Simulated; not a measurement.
Field-gradient calculation of BaF₂

BaF₂ (12 atoms in the cell), computed with DFT, PBE, plane-wave PAW, default files, scalar-relativistic, no spin polarisation.

The structure derives from a Materials Project entry. Figures and captions count atoms from 1; the log counts them from 0 in places.

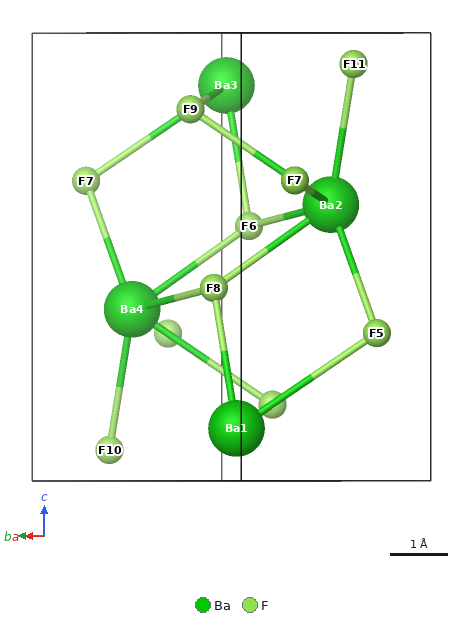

Fig. 1: The structure as given in the input (ball-and-stick view of the cell of the calculation, seen at an oblique angle; atoms are numbered from 1 in the order of the input).

**Results in brief**

```json
{"quantity": "outcome", "value": "converged"}
{"quantity": "space group (tolerance 0.01 Å)", "value": "Pnma (62)"}
{"quantity": "electrons treated", "value": "96"}
{"quantity": "free energy", "value": "−30289.1106 eV"}
{"quantity": "Fermi energy", "value": "7.848 eV"}
{"quantity": "gap on the k-point mesh", "value": "7.07 eV"}
{"quantity": "pressure", "value": "1.02 GPa"}
{"quantity": "field gradient V_zz (10²¹ V/m²)", "value": "Ba −7.31, Ba −7.31, Ba −7.31, Ba −7.31, F −1.08, F 1.09, F −1.08, F 1.09 (the first 8 of 12 sites)"}
{"quantity": "largest force (length of the vector)", "value": "0.067 eV/Å"}
{"quantity": "hardware", "value": "1 thread of Arm Neoverse V1, 112 GiB of memory available, shared host"}
{"quantity": "wall time", "value": "48 s"}
{"quantity": "peak memory", "value": "0.66 GiB"}
```

**Remarks**

Warnings of the run: the field gradients leave out spin–orbit coupling.

**The input**
```yaml
crystal:
  lattice:
    - [6.71352662, 0.0, 0.0]
    - [0.0, 4.05260891, 0.0]
    - [0.0, 0.0, 7.97851119]
  atoms:
    - { symbol: Ba, position: [0.24916096, 0.75, 0.11679059] }
    - { symbol: Ba, position: [0.25083904, 0.25, 0.61679059] }
    - { symbol: Ba, position: [0.75083904, 0.25, 0.88320941] }
    - { symbol: Ba, position: [0.74916096, 0.75, 0.38320941] }
    - { symbol: F, position: [0.03040826, 0.25, 0.32958607] }
    - { symbol: F, position: [0.64232027, 0.25, 0.5693078] }
    - { symbol: F, position: [0.96959174, 0.75, 0.67041393] }
    - { symbol: F, position: [0.35767973, 0.75, 0.4306922] }
    - { symbol: F, position: [0.46959174, 0.75, 0.82958607] }
    - { symbol: F, position: [0.85767973, 0.75, 0.0693078] }
    - { symbol: F, position: [0.14232027, 0.25, 0.9306922] }
    - { symbol: F, position: [0.53040826, 0.25, 0.17041393] }
kpoints:
  mp_grid: { grid: [4, 7, 4] }
scf:
  occupations: { method: fermi_dirac, width: 0.01 }
hamiltonian:
  xc: pbe
  pseudopotentials: { kind: paw }
output:
  forces: true
  stress: true
  populations: true
  efg: { quadrupole_moments_barn: { Ba: 0.236 }, contact_densities: true }
```

Launch command:
```bash
dft run input.yaml --threads 1 --pin off --max-ram 3072MiB --backend cpu --events-out ev --progress --plain --runs-dir out
```

**What the program printed**
```
Ba: output.efg is read without spin–orbit coupling, which moves field gradients at and beside such atoms by some per cent and up to a factor of two; PAW files take it under magnetization.noncollinear and magnetization.spin_orbit
Engine: dft, aarch64-unknown-linux-gnu
Pseudopotentials: kind: paw
Pseudopotential: Ba, paw, valence charge 10, recommended cutoff 420 eV (normal), Ba.paw
Pseudopotential: F, paw, valence charge 7, recommended cutoff 420 eV (normal), F.paw
Functional definition: PBE
  parameter kappa = 0.804
  parameter beta = 0.06672455060314922
  exchange = pbe_x(kappa = kappa, mu = beta*pi^2/3)
  correlation = pbe_c(beta = beta)
Crystal: 12 atoms, lattice volume = 217.074 Å³
Basis set: ecut = 420 eV, 4237 PW (Γ), exchange–correlation on 90×60×108 points (8 copies of the dense FFT grid, shifted against one another)
Bands: 60, of which v1, the nominal top of the filled ones, is band 48 counted from 1 (47 counted from 0)
Symmetry: 8 space group operations
Space group: Pnma (ITA 62), of the structure as read, at distance tolerance 6.0e-5 Å
k-points: 36 of 112
Non-local potential: Ba, projectors of the file, l = 0: 3, l = 1: 2, l = 2: 2, l = 3: 2
Non-local potential: F, projectors of the file, l = 0: 2, l = 1: 2, l = 2: 1
PAW form: soft (Blöchl's): semilocal exchange-correlation on the pseudo side does not see the compensation charge
PAW one-centre angular grid: Ba, 194 points (default); XC on 64 Gauss nodes
PAW one-centre angular grid: F, 110 points (default); XC on 64 Gauss nodes
Initial density: superposition of atomic densities (neutral atoms: chi_scale 0, normalization atom), corrected by the library's trained network
Initial wavefunctions: pseudopotential atomic-orbital guess
Functional: x = pbe(κ = 0.804, μ = 0.2195149727645171), c = pbe(β = 0.06672455060314922)
SCF iter   1: F=—  HF=-30289.107056 eV  |F-HF|=—  |Δ(HF+E_count)|=         —  Δρ=1.55e-3  dr2=4.70e-3  ethr=1.77e-3  ⟨swp⟩=9.3  Hψ=10982  notcnv=0  defer=2
preconditioner: auto → Resta (q_TF=auto, 2.381 Å⁻¹)  ε∞=3.3  [insulator: Δε(μ)=7.093 eV  Ē_g=16.459 eV  σ=0.010 eV  W_gap=1.00  n_scr=44 (ndim 8)  ℏωp=24.7 eV  f_vac=0.027  D(μ)=0.00/eV (n_scr^D=0)  ε∞_Penn≈3.3]
SCF iter   2: F=—  HF=-30289.110030 eV  |F-HF|=—  |Δ(HF+E_count)|=   2.97e-3  Δρ=1.30e-3  dr2=1.86e-3  ethr=4.90e-6  ⟨swp⟩=2.9  Hψ=4653  notcnv=0  defer=189
SCF iter   3: F=—  HF=-30289.109810 eV  |F-HF|=—  |Δ(HF+E_count)|=   2.20e-4  Δρ=4.47e-4  dr2=1.91e-4  ethr=1.93e-6  ⟨swp⟩=2.0  Hψ=3053  notcnv=0  defer=189
SCF iter   4: F=—  HF=-30289.110267 eV  |F-HF|=—  |Δ(HF+E_count)|=   4.57e-4  Δρ=2.31e-4  dr2=9.24e-5  ethr=1.99e-7  ⟨swp⟩=2.0  Hψ=3798  notcnv=0  defer=189
SCF iter   5: F=—  HF=-30289.110639 eV  |F-HF|=—  |Δ(HF+E_count)|=   3.73e-4  Δρ=1.12e-4  dr2=2.27e-5  ethr=9.62e-8  ⟨swp⟩=2.2  Hψ=2749  notcnv=0  defer=189
SCF iter   6: F=—  HF=-30289.110636 eV  |F-HF|=—  |Δ(HF+E_count)|=   3.46e-6  Δρ=5.69e-5  dr2=6.60e-6  ethr=2.36e-8  ⟨swp⟩=2.0  Hψ=2426  notcnv=0  defer=189
SCF iter   7: F=—  HF=-30289.110635 eV  |F-HF|=—  |Δ(HF+E_count)|=   1.24e-6  Δρ=1.24e-5  dr2=3.66e-7  ethr=6.87e-9  ⟨swp⟩=2.1  Hψ=2847  notcnv=0  defer=189
SCF iter   8: F=-30289.110635 eV  HF=-30289.110635 eV  |F-HF|=2.13e-8  |Δ(HF+E_count)|=   7.00e-8  Δρ=3.71e-6  dr2=2.59e-8  ethr=1.04e-10  ⟨swp⟩=10.0  Hψ=10451  notcnv=0
SCF 1 converged in 8 iterations: F = -30289.110635 eV  dr2 = 2.59e-8
  greatest PAW one-centre occupation: 0.955 electrons in one spin orbital (limit 2), on the Ba atom at site 3 (counted from 0), in its partial waves of l = 0
```

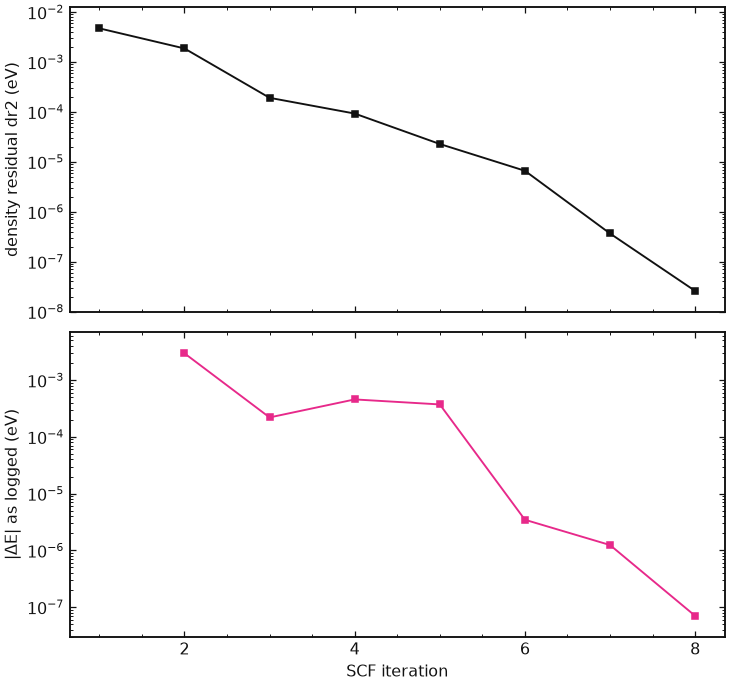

Fig. 2: Convergence of the self-consistent field: density residual dr2 and size of the energy change against the SCF iteration. The residual falls at every step.

```
SCF converged after 8 iterations
Free energy (F): -30289.110635 eV
Harris-Foulkes:  -30289.110635 eV  (|F-HF|=2.13e-8)
Internal energy: -30289.110635 eV  (E = F + TS)
E sigma→0 (E₀):  -30289.110635 eV
Fermi energy:    7.848297 eV
--- Per-component energies (eV) ---
  E_band       = -314.224552
  E_kinetic    = 2334.193032
  E_local      = -5608.561061  (includes V_loc(G=0)·N_el)
  E_nonlocal   = 814.037647
  E_hartree    = 2094.509791
  E_xc         = -1320.291449
  E_vxc        = -1372.745295  (∫ρ·V_xc dr)
  E_paw        = -22506.203514  (= ΣΔE_a)
  E_vpaw       = -670.172634  (= ΣTr[D̂ρ^β])
  E_aug_tail   = 0.016467  (compensation charges beyond the density's cutoff)
  E_ewald      = -6096.811549
  E_smearing   = -0.000000  (= −TS)
  E_closure    = -0.000000  (closes the sum)
  Σ components = -30289.110635   (vs F -30289.110635, Δ=0.00e0)
--- Forces (eV/Å), atoms counted from 1 ---
  atom   1  Ba    -0.00067586    -0.00000000    -0.06742509
  atom   2  Ba     0.00067586    -0.00000000    -0.06742509
  atom   3  Ba     0.00067586    -0.00000000     0.06742509
  atom   4  Ba    -0.00067586    -0.00000000     0.06742509
  atom   5  F     -0.01239525    -0.00000000     0.06105943
  atom   6  F      0.00982993    -0.00000000    -0.00628272
  atom   7  F      0.01239525     0.00000000    -0.06105943
  atom   8  F     -0.00982993    -0.00000000     0.00628272
  atom   9  F      0.01239525    -0.00000000     0.06105943
  atom  10  F     -0.00982993     0.00000000    -0.00628272
  atom  11  F      0.00982993    -0.00000000     0.00628272
  atom  12  F     -0.01239525    -0.00000000    -0.06105943
  max |Σ_I F_I| component: 6.94e-18 eV/Å
--- Stress (GPa, compression-positive) ---
        1.214549       0.000000       0.000000
        0.000000       1.034059       0.000000
        0.000000       0.000000       0.822332
  P = ⅓ Tr σ = 1.0236 GPa (10.236 kbar)
--- PAW observables at the nuclei: V_zz in 10²¹ V/m², potentials from the cell's mean, atoms counted from 1 ---
  atom   1  Ba V_zz =    -7.309815   η = 0.7681   by run symmetry: allowed   C_q = -41.7131 MHz
            electrostatic potential = -9623.378925 V   contact ρ = 2065454.810071 e/Å³
  atom   2  Ba V_zz =    -7.309815   η = 0.7681   by run symmetry: allowed   C_q = -41.7131 MHz
            electrostatic potential = -9623.378925 V   contact ρ = 2065454.810071 e/Å³
  atom   3  Ba V_zz =    -7.309815   η = 0.7681   by run symmetry: allowed   C_q = -41.7131 MHz
            electrostatic potential = -9623.378925 V   contact ρ = 2065454.810071 e/Å³
  atom   4  Ba V_zz =    -7.309815   η = 0.7681   by run symmetry: allowed   C_q = -41.7131 MHz
            electrostatic potential = -9623.378925 V   contact ρ = 2065454.810071 e/Å³
  atom   5  F  V_zz =    -1.081445   η = 0.1274   by run symmetry: allowed
            electrostatic potential = -740.902530 V   contact ρ = 3127.290370 e/Å³
  atom   6  F  V_zz =    +1.093269   η = 0.3390   by run symmetry: allowed
            electrostatic potential = -740.660051 V   contact ρ = 3127.224421 e/Å³
  atom   7  F  V_zz =    -1.081445   η = 0.1274   by run symmetry: allowed
            electrostatic potential = -740.902530 V   contact ρ = 3127.290370 e/Å³
  atom   8  F  V_zz =    +1.093269   η = 0.3390   by run symmetry: allowed
            electrostatic potential = -740.660051 V   contact ρ = 3127.224421 e/Å³
  atom   9  F  V_zz =    -1.081445   η = 0.1274   by run symmetry: allowed
            electrostatic potential = -740.902530 V   contact ρ = 3127.290370 e/Å³
  atom  10  F  V_zz =    +1.093269   η = 0.3390   by run symmetry: allowed
            electrostatic potential = -740.660051 V   contact ρ = 3127.224421 e/Å³
  atom  11  F  V_zz =    +1.093269   η = 0.3390   by run symmetry: allowed
            electrostatic potential = -740.660051 V   contact ρ = 3127.224421 e/Å³
  atom  12  F  V_zz =    -1.081445   η = 0.1274   by run symmetry: allowed
            electrostatic potential = -740.902530 V   contact ρ = 3127.290370 e/Å³
--- Band table (eV; the first three rows and the last of 36) ---
  k-point 0: bands = ["-19.0209", "-18.7712", "-18.7503", "-18.7422", "-15.3272", "-15.2237", "-15.0752", "-15.0359", "-14.7081", "-14.6596", "-14.6563", "-14.6102", "-4.2221", "-4.1348", "-4.1123", "-4.0363", "-3.9631", "-3.8673", "-3.8115", "-3.7720", "-3.7350", "-3.7322", "-3.7165", "-3.6917", "2.8650", "2.8678", "2.9005", "2.9478", "2.9512", "2.9945", "3.0945", "3.2066", "3.2360", "3.3474", "3.4406", "3.4792", "3.5641", "3.5925", "3.7282", "3.7969", "3.8405", "3.8768", "3.9485", "3.9560", "4.1321", "4.2549", "4.2623", "4.3145", "11.3831", "11.3908", "12.2127", "12.5844", "12.8914", "12.8917", "13.1323", "13.2301", "13.5959", "13.6431", "13.9104", "14.0258"]
  k-point 1: bands = ["-18.9939", "-18.8332", "-18.7411", "-18.7197", "-15.2941", "-15.1904", "-15.1201", "-15.0533", "-14.6982", "-14.6635", "-14.6529", "-14.6211", "-4.2105", "-4.1443", "-4.0806", "-4.0072", "-3.9546", "-3.9109", "-3.8353", "-3.7807", "-3.7673", "-3.7262", "-3.7092", "-3.6740", "2.8114", "2.8720", "2.9475", "2.9865", "2.9897", "2.9938", "3.0753", "3.2187", "3.2741", "3.3518", "3.4927", "3.5071", "3.5307", "3.5600", "3.6425", "3.8333", "3.8552", "3.9242", "3.9385", "3.9764", "4.1264", "4.2049", "4.2214", "4.2438", "11.5442", "11.6632", "12.3056", "12.3997", "12.7546", "12.9281", "13.1343", "13.2512", "13.4353", "13.6831", "13.9293", "13.9528"]
  k-point 2: bands = ["-18.9224", "-18.9224", "-18.7231", "-18.7231", "-15.2110", "-15.2110", "-15.1160", "-15.1160", "-14.6772", "-14.6772", "-14.6414", "-14.6414", "-4.1785", "-4.1785", "-4.0018", "-4.0018", "-3.9303", "-3.9303", "-3.8818", "-3.8818", "-3.7098", "-3.7098", "-3.7012", "-3.7012", "2.8143", "2.8143", "2.9643", "2.9643", "3.1101", "3.1101", "3.1231", "3.1231", "3.2696", "3.2696", "3.4873", "3.4873", "3.5736", "3.5736", "3.8074", "3.8074", "3.8825", "3.8825", "3.9184", "3.9184", "4.1241", "4.1241", "4.2033", "4.2033", "11.9497", "11.9497", "12.2894", "12.2894", "12.5641", "12.5641", "13.3929", "13.3929", "13.5994", "13.5994", "13.8475", "13.8475"]
  k-point 35: bands = ["-18.7259", "-18.7259", "-18.7147", "-18.7147", "-15.2488", "-15.2488", "-15.2444", "-15.2444", "-14.6855", "-14.6855", "-14.6815", "-14.6815", "-4.2673", "-4.2673", "-4.2336", "-4.2336", "-4.0444", "-4.0444", "-4.0083", "-4.0083", "-3.9114", "-3.9114", "-3.8737", "-3.8737", "2.7594", "2.7594", "2.8461", "2.8461", "3.1429", "3.1429", "3.2579", "3.2579", "3.4581", "3.4581", "3.5452", "3.5452", "3.7978", "3.7978", "3.8321", "3.8321", "3.9826", "3.9826", "4.0023", "4.0023", "4.1445", "4.1445", "4.1894", "4.1894", "12.6014", "12.6014", "12.7274", "12.7274", "13.1819", "13.1819", "13.2404", "13.2404", "14.0813", "14.0813", "14.2205", "14.2205"]
--- Löwdin populations: 12 sites ---
  site symbol       q [e]
     0     Ba      8.2107
     1     Ba      8.2107
     2     Ba      8.2107
     3     Ba      8.2107
     4      F      7.7799
     5      F      7.7829
     6      F      7.7799
     7      F      7.7829
     8      F      7.7799
     9      F      7.7829
    10      F      7.7829
    11      F      7.7799
  spilling = 0.009433 (of n_electrons = 96.000000)
```

**File populations.tsv**
```
# site	symbol	l	j	q
# orbitals = lowdin
# n_electrons = 96.000000
# spilling = 0.009433
0	Ba	0_5S	-	1.954100
0	Ba	0_6S	-	0.290504
0	Ba	1_5P	-	5.966122
1	Ba	0_5S	-	1.954100
1	Ba	0_6S	-	0.290504
1	Ba	1_5P	-	5.966122
2	Ba	0_5S	-	1.954100
2	Ba	0_6S	-	0.290504
2	Ba	1_5P	-	5.966122
3	Ba	0_5S	-	1.954100
3	Ba	0_6S	-	0.290504
3	Ba	1_5P	-	5.966122
4	F	0_2S	-	1.949223
4	F	1_2P	-	5.830707
5	F	0_2S	-	1.946182
5	F	1_2P	-	5.836766
6	F	0_2S	-	1.949223
6	F	1_2P	-	5.830707
7	F	0_2S	-	1.946182
7	F	1_2P	-	5.836766
8	F	0_2S	-	1.949223
8	F	1_2P	-	5.830707
9	F	0_2S	-	1.946182
9	F	1_2P	-	5.836766
10	F	0_2S	-	1.946182
10	F	1_2P	-	5.836766
11	F	0_2S	-	1.949223
11	F	1_2P	-	5.830707
```

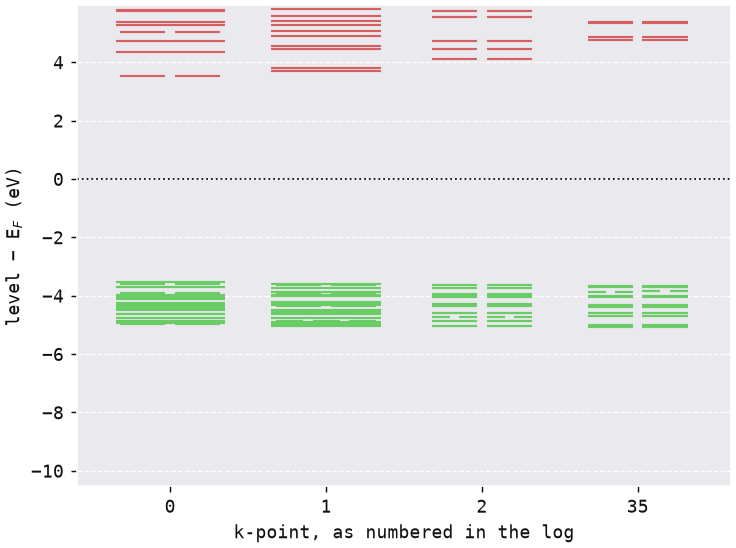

Fig. 3: Kohn–Sham levels near the Fermi level (dotted) at the few k-points that the log prints; levels within 0.02 eV of each other stand side by side. Among these points the highest filled and lowest empty levels are 7.07 eV apart, which is the gap on the mesh.
